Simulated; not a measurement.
# ZnSe: what the fields show

```cif
data_structure
_symmetry_space_group_name_H-M 'P 1'
_symmetry_Int_Tables_number 1
_cell_length_a 3.9366
_cell_length_b 3.9366
_cell_length_c 5.5672
_cell_angle_alpha 90.000
_cell_angle_beta 90.000
_cell_angle_gamma 90.000
_cell_volume 86.28
loop_
_atom_site_label
_atom_site_type_symbol
_atom_site_fract_x
_atom_site_fract_y
_atom_site_fract_z
_atom_site_occupancy
Zn1 Zn 0.50000 0.50000 0.49546 1
Zn2 Zn 0.00000 0.00000 0.99546 1
Se1 Se 0.50000 0.00000 0.75376 1
Se2 Se 0.00000 0.50000 0.25376 1
```

Space group Imm2; PAW files of the earlier set (soft_1).

Theory: DFT LDA, scalar-relativistic, plane waves, PAW.

Core electrons are frozen (PAW), and the valence fields are smoothed inside the atomic spheres.

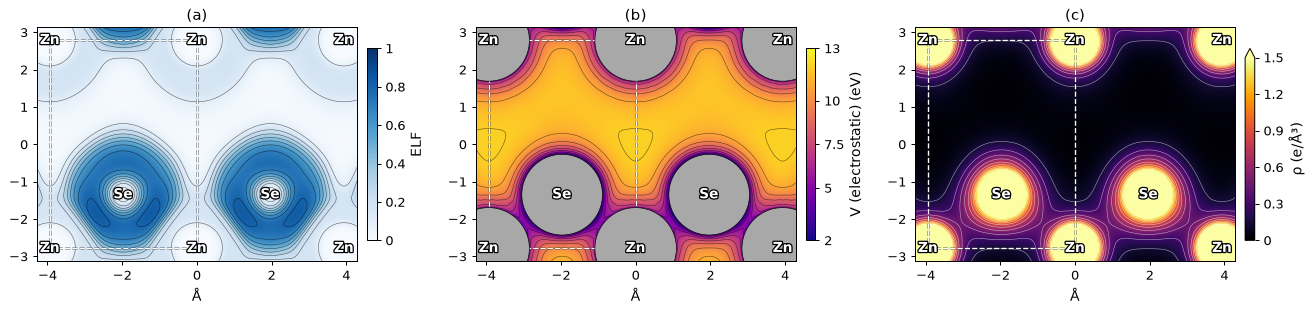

Figure 1. (a) electron localisation function; (b) electrostatic potential (local pseudopotential plus Hartree) felt by an electron; (c) valence pseudo-density on the (100) plane of the conventional cell. Grey discs cover the atomic cores in the potential map.

Q: Interpret the plot.

A: The section cuts through Zn and Se sites. Zn–Se (2.44 Å): ρ at the midpoint is about 0.48 e/Å³; the ELF is about 0.60 at the midpoint. Between the atoms the lowest density in this plane is 0.02 e/Å³. Outside the cores the potential energy rises away from the atoms and is highest about 2.4 Å from the nearest atoms; its zero is arbitrary.

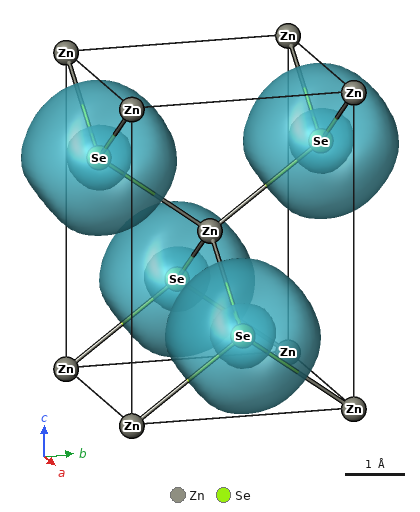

Figure 2. Isosurface of the electron localisation function at 0.6 (cyan), seen slightly off an axis. Core shells and regions of very low density are left out. Sticks mark near contacts.

Q: What do the ELF domains correspond to?

A: At this value the surface marks out two regions wrapped around Se (the valence shell of each), counted in one cell of 4 atoms. Any copies at cell faces, edges or corners count once. Along the contacts the grid gives the following. Zn–Se (2.38 Å): the ELF is about 0.60 at the midpoint.

Q: Metal or insulator at this level of theory?

A: It is gapped, with a Kohn–Sham gap of 1.2 eV on the k-point mesh, an upper bound to the gap of this method.

Time and hardware: the LDA single point behind this (2 atoms in its input) needed 30 s (wall time) on one thread of Arm Neoverse N1, with a peak memory of 0.38 GiB. Launch command: `dft run input.yaml --threads 1 --pin off --max-ram 2048MiB --backend cpu --events-out ev --progress --plain --runs-dir out`. The host was shared, so the time is rough. The program was a development build.
